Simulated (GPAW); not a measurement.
The Zr L₃ edge of atom 1 in ZrCl (P-3m1), with 3 Cl at 2.64 Å (pyramidal, site symmetry 3m), was computed in 2 ways: excited-electron core hole (neutral cell) and no core hole. Program and functional: GPAW, LDA, Gaussian full width 1.57 eV up to 4 eV, rising linearly to 3.5 eV at 25 eV; cells of 4 and 16 atoms (the run without a hole in the smaller).

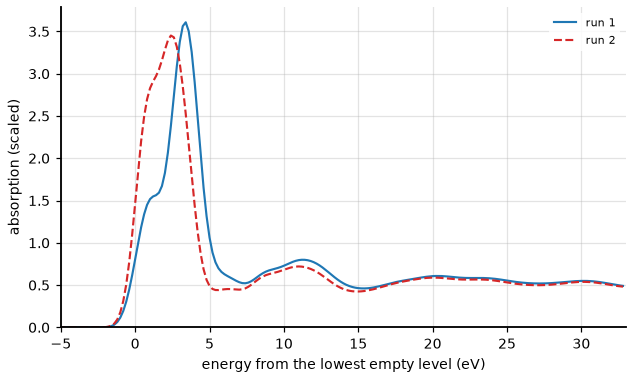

Each run is counted from its own lowest empty level or Fermi level and scaled to a mean of 1 over its first 20 eV.

Q: Which run is which?

Run 1: no core hole (area from −2 to 6 eV 11.9, main maxima 3.4 eV (3.61), 11.2 eV (0.80) and 20.4 eV (0.61)). Run 2: excited-electron core hole (neutral cell) (area from −2 to 6 eV 13.0, main maxima 2.4 eV (3.45), 11.0 eV (0.72) and 20.0 eV (0.59)). With each curve scaled to its own mean, the area from −2 to 6 eV with the hole is 13.0 against 11.9, and the centre of weight from −1 to 20 eV moves by -0.8 eV (first and strongest maxima below 20 eV: 3.4 eV (3.61) and 11.2 eV (0.80) without the hole, 2.4 eV (3.45) and 11.0 eV (0.72) with it); the shape changes all the same, by 44 % r.m.s.

Wall times of the underlying runs (GPAW, LDA, ZrCl, cutoff 430 eV), all on 4 MPI ranks of Arm Neoverse V2, shared host:

| run | atoms | k-mesh | spectrum's k-mesh | empty bands | core hole | wall time |
| --- | --- | --- | --- | --- | --- | --- |
| SCF | 4 | 9×9×3 | – | – | – | 43 s |
| core-level spectrum | 4 | 12×12×4 | 6×6×2 | 68 | – | 1.7 min |
| core-level spectrum | 16 | 3×3×2 | 3×3×2 | 263 | XCH | 4.4 min |

[Hosts, paths, dates, database ids (printed as entryN), source tags and the programs' standing remarks are cut or masked in the printed files.]

[Lists of maxima count a maximum above −3 eV only where it reaches 4 % of the highest in the window and stands out from its surroundings by 2 % of it (1.5 % where it reaches 55 %); shoulders and weaker maxima are passed over, and of the rest the first, up to two pre-edge ones and the few strongest are named.]
